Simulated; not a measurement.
Input of the run:

```
crystal:
  lattice:
    - [0.0, 0.0, -6.4063455359]
    - [-4.0245591834, 6.970740995, 0.0]
    - [8.0491183766, -5.7e-09, 0.0]
  atoms:
    - { symbol: Sc, position: [0.0036483386, -0.0077534209, -0.0049248534] }
    - { symbol: Sc, position: [-0.0070779909, 0.4991468458, -0.0003138963] }
    - { symbol: Sc, position: [0.0037928239, 0.0016639066, 0.5007180184] }
    - { symbol: Eu, position: [0.0022533295, 0.5020267571, 0.4967950703], spin: 6.0 }
    - { symbol: P, position: [0.2657825602, 0.1638227648, 0.3365375005] }
    - { symbol: P, position: [0.2638080856, 0.6698630789, 0.3386817817] }
    - { symbol: P, position: [0.265355823, 0.162477205, 0.833766878] }
    - { symbol: P, position: [0.2700370931, 0.6615994204, 0.8294381074] }
    - { symbol: P, position: [0.7287314872, 0.3342123468, 0.16529957] }
    - { symbol: P, position: [0.7333656036, 0.8343597879, 0.1668666746] }
    - { symbol: P, position: [0.7366856514, 0.3282668384, 0.6635218596] }
    - { symbol: P, position: [0.737828121, 0.8321033354, 0.6664862228] }
    - { symbol: Zn, position: [0.6423811318, 0.1664165661, 0.3305685097] }
    - { symbol: Zn, position: [0.632896552, 0.6670829795, 0.3350089172] }
    - { symbol: Zn, position: [0.6320205767, 0.1633413816, 0.8305690698] }
    - { symbol: Zn, position: [0.629348533, 0.6701641117, 0.8349940537] }
    - { symbol: Zn, position: [0.3658011023, 0.3289984489, 0.1649690772] }
    - { symbol: Zn, position: [0.3671779799, 0.8339123098, 0.1676328991] }
    - { symbol: Zn, position: [0.3657384754, 0.3389804329, 0.6703178802] }
    - { symbol: Zn, position: [0.367669185, 0.8326036941, 0.6649828139] }
basis:
  ecutwfc: 420
kpoints:
  mp_grid: { grid: [1, 1, 1], shift: [0.0, 0.0, 0.0] }
hamiltonian:
  xc: pbe
scf:
  occupations: { method: gaussian, width: 0.05 }
output:
  forces: true
  stress: true
  eigenvalues: true
  populations: true
  hubbard: { sites: [{ species: Eu, l: f }] }
magnetization:
  spin_polarized: true
```

Run as:
```bash
dft run input.yaml --threads 8 --pin off --max-ram 14336MiB --backend cpu --events-out ev --progress --plain --runs-dir out
```

How will the Eu f shell be filled?

Counting eigenvalues over 0.6 as filled, Eu has 7 filled f states (f⁷), 7 up and 0 down; the eigenvalues sum to 6.7.

The run may have settled in a state above the lowest, so this need not be the ground state. The atoms aren't at rest in this cell (largest force 1.3 eV/Å), so the relaxed material can differ. The k mesh is coarse for this system. Spin-orbit coupling is left out, which matters for Eu. Open shells can settle in several states, and this one need not be the lowest.

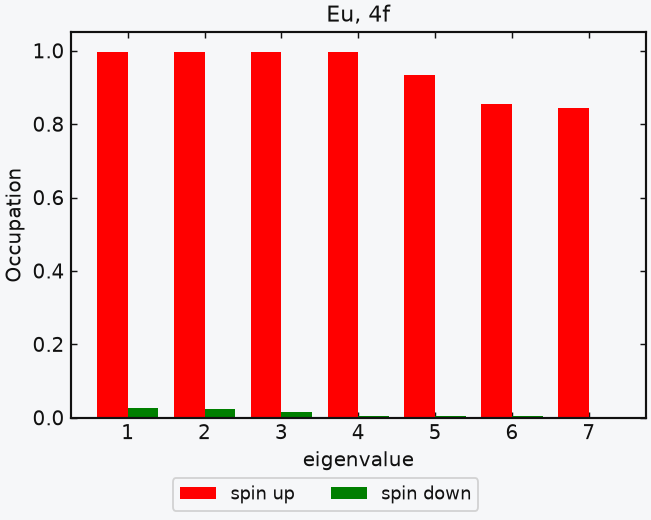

Eigenvalues of the local occupation matrix of the f shell (Löwdin-orthogonalised atomic projectors).

The PBE single point behind this (20 atoms in its input) took 4.2 s (wall time) on 8 threads of Arm Neoverse V1, with a peak memory of 0.7 GiB. The host was shared with other jobs. The program was a development build.
